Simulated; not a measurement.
# ZnS: thermal expansion from first principles

ZnS (space group F4̄3m, No. 216); a = 5.297 Å. Computed with LDA phonons from the program in the quasi-harmonic approximation.

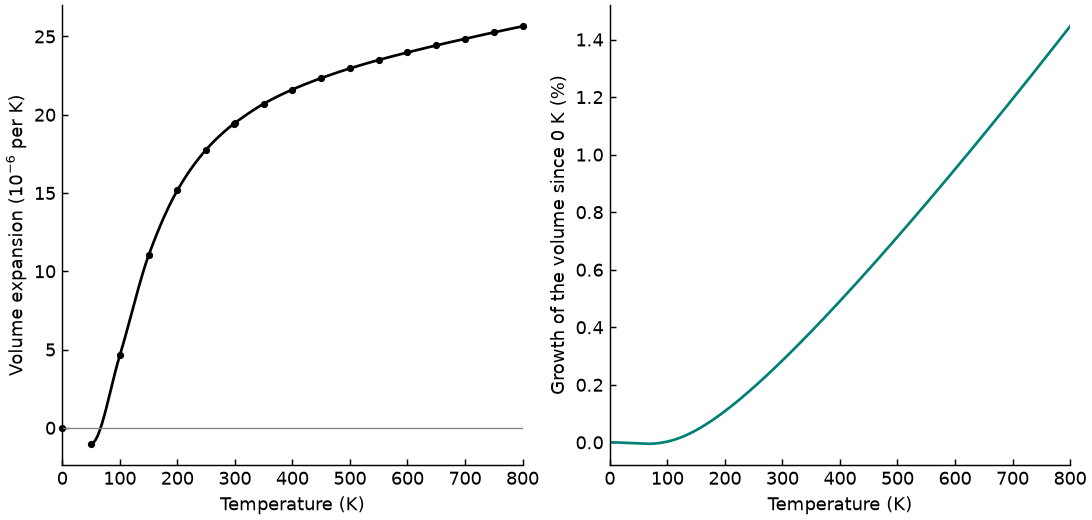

At 300 K the volume grows by 19.5 × 10⁻⁶ per kelvin, which is 6.5 × 10⁻⁶ for a length. Below about 70 K the coefficient is negative: there the crystal contracts as it warms. From 0 to 800 K the volume grows by 1.45 % in all. These are quasi-harmonic values: phonons at several volumes, no other anharmonic effects.

The run (DFPT phonons and thermal expansion, LDA, ZnS, 2 atoms, k-mesh 12×12×12, cutoff 487.2 eV, q-mesh 4×4×4) took 11 min on 8 threads of Arm Neoverse V1, shared host.
